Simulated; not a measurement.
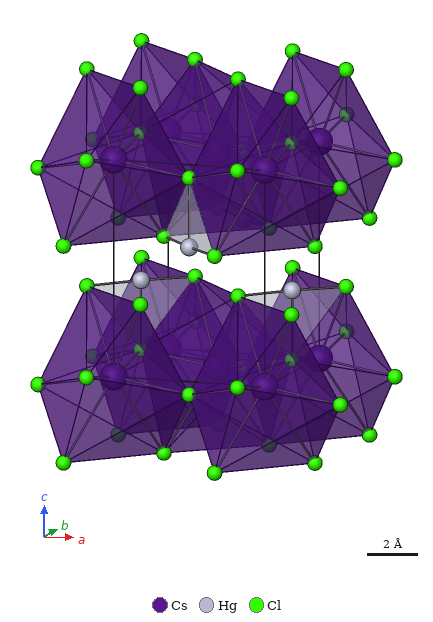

*The structure (polyhedral view of the cell of the calculation, seen slightly off an axis; polyhedra are completed across the faces of the cell).*

## Single-point calculation of CsHgCl3 (charge −0.5)

CsHgCl3 (P-42₁m, 10 atoms in the cell, total charge −0.5), computed with DFT PBE, scalar-relativistic, plane waves, PAW, no spin polarisation.

The structure derives from a Materials Project entry. Figures and captions count atoms from 1; the log counts them from 0 in places.

**Input file**
```yaml
crystal:
  lattice:
    - [6.430336, 0.0, 0.0]
    - [0.0, 6.430336, 0.0]
    - [0.0, 0.0, 8.835192]
  atoms:
    - { symbol: Cs, position: [0.0, 0.0, 0.0] }
    - { symbol: Cs, position: [0.5, 0.5, 0.0] }
    - { symbol: Hg, position: [0.0, 0.5, 0.380052] }
    - { symbol: Hg, position: [0.5, 0.0, 0.619948] }
    - { symbol: Cl, position: [0.0, 0.5, 0.060292] }
    - { symbol: Cl, position: [0.262804, 0.762804, 0.374735] }
    - { symbol: Cl, position: [0.237196, 0.262804, 0.625265] }
    - { symbol: Cl, position: [0.762804, 0.737196, 0.625265] }
    - { symbol: Cl, position: [0.737196, 0.237196, 0.374735] }
    - { symbol: Cl, position: [0.5, 0.0, 0.939708] }
total_charge: -0.5
basis:
  ecutwfc: 420
  fft_grid_basis: typed
kpoints:
  mp_grid: { grid: [4, 4, 4] }
hamiltonian:
  xc: pbe
  pseudopotentials: { kind: paw }
scf:
  occupations: { method: gaussian, width: 0.05 }
output:
  forces: true
  stress: true
  eigenvalues: true
  bader: true
  write_density: true
  volumetric_format: npy
```

Run as:
```bash
dft run input.yaml --threads 2 --pin off --max-ram 4096MiB --backend cpu --events-out ev --progress --plain --runs-dir out
```

**Log**
```
Engine: dft, aarch64-unknown-linux-gnu
Pseudopotentials: kind: paw
Pseudopotential: Cs, paw, valence charge 9, recommended cutoff 420 eV (normal), Cs.paw
Pseudopotential: Hg, paw, valence charge 20, recommended cutoff 420 eV (normal), Hg.paw
Pseudopotential: Cl, paw, valence charge 7, recommended cutoff 420 eV (normal), Cl.paw
Functional definition: PBE
  parameter kappa = 0.804
  parameter beta = 0.06672455060314922
  exchange = pbe_x(kappa = kappa, mu = beta*pi^2/3)
  correlation = pbe_c(beta = beta)
Crystal: 10 atoms, lattice volume = 365.328 Å³
Basis set: ecut = 420 eV, 7113 PW (Γ), exchange–correlation on 90×90×120 points (8 copies of the dense FFT grid, shifted against one another)
Bands: 61, of which v1, the nominal top of the filled ones, is band 50 counted from 1 (49 counted from 0)
Symmetry: 8 space group operations
Space group: P-421m (ITA 113), of the structure as read, at distance tolerance 7.1e-5 Å
k-points: 18 of 64 (time reversal used)
Non-local potential: Cs, projectors of the file, l = 0: 3, l = 1: 2, l = 2: 2, l = 3: 2
Non-local potential: Hg, projectors of the file, l = 0: 3, l = 1: 2, l = 2: 2, l = 3: 1
Non-local potential: Cl, projectors of the file, l = 0: 2, l = 1: 2, l = 2: 2
PAW form: soft (Blöchl's): semilocal exchange-correlation on the pseudo side does not see the compensation charge
PAW one-centre angular grid: Cs, 194 points (default); XC on 64 Gauss nodes
PAW one-centre angular grid: Hg, 590 points (default); XC on 64 Gauss nodes
PAW one-centre angular grid: Cl, 110 points (default); XC on 64 Gauss nodes
Initial density: superposition of atomic densities (neutral atoms scaled as one to the charged cell's electrons: chi_scale 0, normalization atom), corrected by the library's trained network
Initial wavefunctions: pseudopotential atomic-orbital guess
Functional: x = pbe(κ = 0.804, μ = 0.2195149727645171), c = pbe(β = 0.06672455060314922)
SCF iter   1: F=—  HF=-45454.718309 eV  |F-HF|=—  |Δ(HF+E_count)|=         —  Δρ=9.87e-3  dr2=4.62e-1  ethr=1.77e-3  ⟨swp⟩=7.7  Hψ=4669  notcnv=0  defer=28
preconditioner: auto → LDOS  [insulator: Δε(μ)=0.090 eV  Ē_g=10.795 eV  σ=0.050 eV  W_gap=0.79  n_scr=66 (ndim 8)  ℏωp=17.4 eV  f_vac=0.196  D(μ)=1.76/eV (n_scr^D=2)  ε∞_Penn≈3.6  β→1.0]
SCF iter   2: F=—  HF=-45454.655051 eV  |F-HF|=—  |Δ(HF+E_count)|=   6.33e-2  Δρ=9.34e-3  dr2=2.64e-1  ethr=4.60e-4  ⟨swp⟩=3.0  Hψ=2374  notcnv=0  defer=96
SCF iter   3: F=—  HF=-45454.565229 eV  |F-HF|=—  |Δ(HF+E_count)|=   8.98e-2  Δρ=8.63e-4  dr2=4.50e-3  ethr=2.63e-4  ⟨swp⟩=3.0  Hψ=2231  notcnv=0  defer=60
automatic band count: iteration 3 solves 59 bands in place of 61: the levels show a gap, and the empty bands left out lie too high to hold charge; the band table lists the bands solved (type scf.n_extra_bands for more)
SCF iter   4: F=—  HF=-45454.564814 eV  |F-HF|=—  |Δ(HF+E_count)|=   4.15e-4  Δρ=3.78e-4  dr2=8.81e-4  ethr=4.48e-6  ⟨swp⟩=2.0  Hψ=1710  notcnv=0  defer=60
SCF iter   5: F=—  HF=-45454.564650 eV  |F-HF|=—  |Δ(HF+E_count)|=   1.64e-4  Δρ=1.17e-4  dr2=5.98e-5  ethr=8.76e-7  ⟨swp⟩=2.0  Hψ=1583  notcnv=0  defer=60
SCF iter   6: F=—  HF=-45454.564533 eV  |F-HF|=—  |Δ(HF+E_count)|=   1.17e-4  Δρ=3.80e-5  dr2=5.63e-6  ethr=5.95e-8  ⟨swp⟩=2.0  Hψ=1690  notcnv=0  defer=60
SCF iter   7: F=—  HF=-45454.564535 eV  |F-HF|=—  |Δ(HF+E_count)|=   1.49e-6  Δρ=8.69e-6  dr2=2.29e-7  ethr=5.60e-9  ⟨swp⟩=2.0  Hψ=1729  notcnv=0  defer=60
SCF iter   8: F=-45454.564535 eV  HF=-45454.564535 eV  |F-HF|=2.86e-8  |Δ(HF+E_count)|=   2.67e-7  Δρ=2.57e-6  dr2=2.40e-8  ethr=9.95e-11  ⟨swp⟩=12.3  Hψ=4826  notcnv=0
SCF 1 converged in 8 iterations: F = -45454.564535 eV  dr2 = 2.40e-8
  greatest PAW one-centre occupation: 1.000 electrons in one spin orbital (limit 2), on the Hg atom at site 3 (counted from 0), in its partial waves of l = 0
SCF converged after 8 iterations
Free energy (F): -45454.564535 eV
Harris-Foulkes:  -45454.564535 eV  (|F-HF|=2.86e-8)
Internal energy: -45454.562251 eV  (E = F + TS)
E sigma→0 (E₀):  -45454.563393 eV
Entropy (-TS):   -0.002284 eV (-0.228 meV/atom)
Fermi energy:    4.720630 eV
--- Per-component energies (eV) ---
  E_band       = -1446.972849
  E_kinetic    = 2464.819500
  E_local      = -11416.338768  (includes V_loc(G=0)·N_el)
  E_nonlocal   = 380.169066
  E_hartree    = 4772.028136
  E_xc         = -1436.177691
  E_vxc        = -1514.383396  (∫ρ·V_xc dr)
  E_paw        = -33978.597065  (= ΣΔE_a)
  E_vpaw       = -905.294351  (= ΣTr[D̂ρ^β])
  E_aug_tail   = 0.002419  (compensation charges beyond the density's cutoff)
  E_ewald      = -6240.467848
  E_smearing   = -0.002284  (= −TS)
  E_closure    = 0.000000  (closes the sum)
  E_deformation_potential = -4.724824  (in the stress; not in F)
  Σ components = -45454.564535   (vs F -45454.564535, Δ=0.00e0)
--- Forces (eV/Å), atoms counted from 1 ---
  atom   1  Cs     0.00000000    -0.00000000     0.00000000
  atom   2  Cs    -0.00000000    -0.00000000    -0.00000000
  atom   3  Hg    -0.00000000    -0.00000000     0.28281419
  atom   4  Hg     0.00000000     0.00000000    -0.28281419
  atom   5  Cl     0.00000000     0.00000000    -0.19834571
  atom   6  Cl     0.30539239     0.30539239    -0.08948748
  atom   7  Cl    -0.30539239     0.30539239     0.08948748
  atom   8  Cl     0.30539239    -0.30539239     0.08948748
  atom   9  Cl    -0.30539239    -0.30539239    -0.08948748
  atom  10  Cl    -0.00000000     0.00000000     0.19834571
  max |Σ_I F_I| component: 5.43e-17 eV/Å
--- Stress (GPa, compression-positive) ---
        2.618715       0.000000      -0.000000
        0.000000       2.618715      -0.000000
       -0.000000      -0.000000       0.487800
  P = ⅓ Tr σ = 1.9084 GPa (19.084 kbar)
--- Band table (eV; the first three rows and the last of 18) ---
  k-point 0: bands = ["-110.8816", "-110.8816", "-59.4476", "-59.4476", "-59.3418", "-59.3418", "-59.2865", "-59.2865", "-17.4483", "-17.3809", "-11.6504", "-11.4332", "-11.2356", "-11.2356", "-10.8851", "-10.8415", "-4.7077", "-4.7077", "-4.3487", "-4.2608", "-4.2608", "-4.2542", "-3.8809", "-3.6828", "-3.1242", "-3.0621", "-3.0621", "-2.9899", "-2.7471", "-2.7325", "-2.7321", "-2.7321", "-1.6371", "-0.6445", "-0.1298", "-0.1298", "0.2211", "0.8259", "0.8323", "0.9123", "0.9123", "1.1045", "1.1045", "1.3310", "1.3498", "1.3498", "1.3783", "1.4878", "1.4878", "1.9540", "4.1561", "6.0225", "7.4791", "7.6360", "7.6360", "7.8171", "8.6479", "9.0038", "9.0038"]
  k-point 1: bands = ["-110.8816", "-110.8816", "-59.4476", "-59.4476", "-59.3418", "-59.3418", "-59.2865", "-59.2865", "-17.4483", "-17.3809", "-11.6509", "-11.4329", "-11.2356", "-11.2356", "-10.8848", "-10.8417", "-4.7072", "-4.7072", "-4.3470", "-4.2612", "-4.2612", "-4.2557", "-3.8797", "-3.6858", "-3.1183", "-3.0632", "-3.0632", "-2.9937", "-2.7490", "-2.7328", "-2.7322", "-2.7322", "-1.6548", "-0.5912", "-0.1303", "-0.1303", "0.1922", "0.8509", "0.9153", "0.9289", "0.9289", "1.1079", "1.1079", "1.2037", "1.3145", "1.3145", "1.3550", "1.5097", "1.5097", "1.9500", "4.2586", "5.9443", "7.4221", "7.4221", "7.4237", "7.8762", "8.9156", "9.0642", "9.4229"]
  k-point 2: bands = ["-110.8816", "-110.8816", "-59.4476", "-59.4476", "-59.3418", "-59.3418", "-59.2865", "-59.2865", "-17.4483", "-17.3809", "-11.6514", "-11.4326", "-11.2356", "-11.2356", "-10.8844", "-10.8419", "-4.7067", "-4.7067", "-4.3453", "-4.2616", "-4.2616", "-4.2572", "-3.8784", "-3.6888", "-3.1120", "-3.0642", "-3.0642", "-2.9980", "-2.7508", "-2.7331", "-2.7323", "-2.7323", "-1.6715", "-0.5355", "-0.1307", "-0.1307", "0.1696", "0.8712", "0.9472", "0.9472", "0.9992", "1.0959", "1.1125", "1.1125", "1.2816", "1.2816", "1.3300", "1.5264", "1.5264", "1.9209", "4.3759", "5.8498", "7.2650", "7.2650", "7.3893", "7.9422", "8.9628", "9.1760", "9.5192"]
  k-point 17: bands = ["-110.8816", "-110.8816", "-59.4476", "-59.4476", "-59.3418", "-59.3418", "-59.2865", "-59.2865", "-17.4081", "-17.4081", "-11.5255", "-11.5255", "-11.2569", "-11.2569", "-10.9555", "-10.9555", "-4.3153", "-4.3153", "-4.2531", "-4.2531", "-4.0919", "-4.0919", "-3.7931", "-3.7931", "-3.0761", "-3.0761", "-3.0326", "-3.0326", "-2.7354", "-2.7354", "-2.7268", "-2.7268", "-1.2644", "-1.2644", "-0.0574", "-0.0574", "0.2716", "0.2716", "0.5574", "0.5574", "0.6613", "0.6613", "0.7489", "0.7489", "1.3840", "1.3840", "1.3955", "1.3955", "1.7284", "1.7284", "5.1920", "5.1920", "8.1525", "8.1525", "8.3752", "8.3752", "8.8183", "8.8183", "9.4782"]
--- Bader charges: 10 sites ---
  site symbol  charge [e]  shift [e]
     0     Cs      0.8401     0.0000
     1     Cs      0.8401     0.0000
     2     Hg      0.7051     0.0039
     3     Hg      0.7051     0.0039
     4     Cl     -0.7584     0.0000
     5     Cl     -0.5184     0.0019
     6     Cl     -0.5184     0.0019
     7     Cl     -0.5184     0.0019
     8     Cl     -0.5184     0.0019
     9     Cl     -0.7584     0.0000
  estimated error of the sums over rays = 3.1e-4 e
```

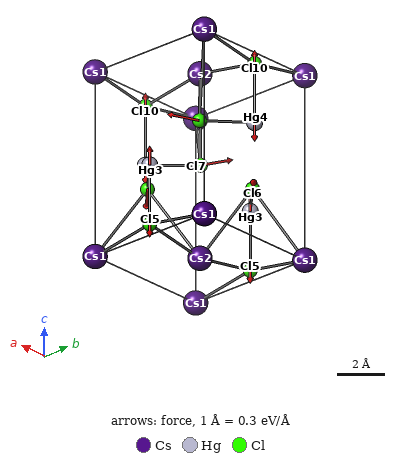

*Forces on the atoms as red arrows (ball-and-stick view of the cell of the calculation, seen at an oblique angle; atoms are numbered from 1 in the order of the input).*

The largest act on Cl6, Cl7, Cl8, Cl9 (0.44 eV/Å); Hg3, Hg4 (0.28 eV/Å); Cl5, Cl10 (0.20 eV/Å). The geometry is not a stationary point of this energy.

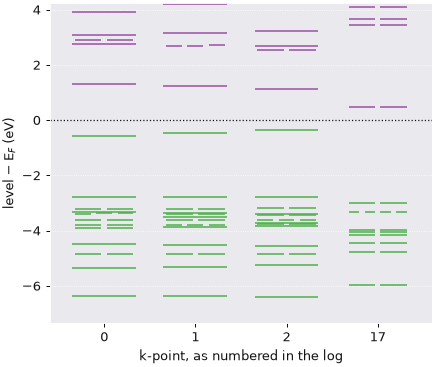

*Kohn–Sham levels near the Fermi level (dotted) at the few k-points that the log prints; levels within 0.02 eV of each other stand side by side.*

The system is metallic on the full mesh.

**Results in brief**

- outcome: converged
- space group (tolerance 0.01 Å): P-42₁m (113)
- electrons treated: 100.500
- free energy: −45454.5645 eV
- Fermi energy: 4.721 eV
- gap on the k-point mesh: none (metallic)
- pressure: 1.91 GPa
- largest force (length of the vector): 0.441 eV/Å
- hardware: 2 threads of Arm Neoverse N1, 60 GiB of memory available, shared host
- wall time: 79 s (CPU time 2.6 min)
- peak memory: 0.71 GiB

**Notes**

Spin–orbit coupling is left out, which matters for Hg.
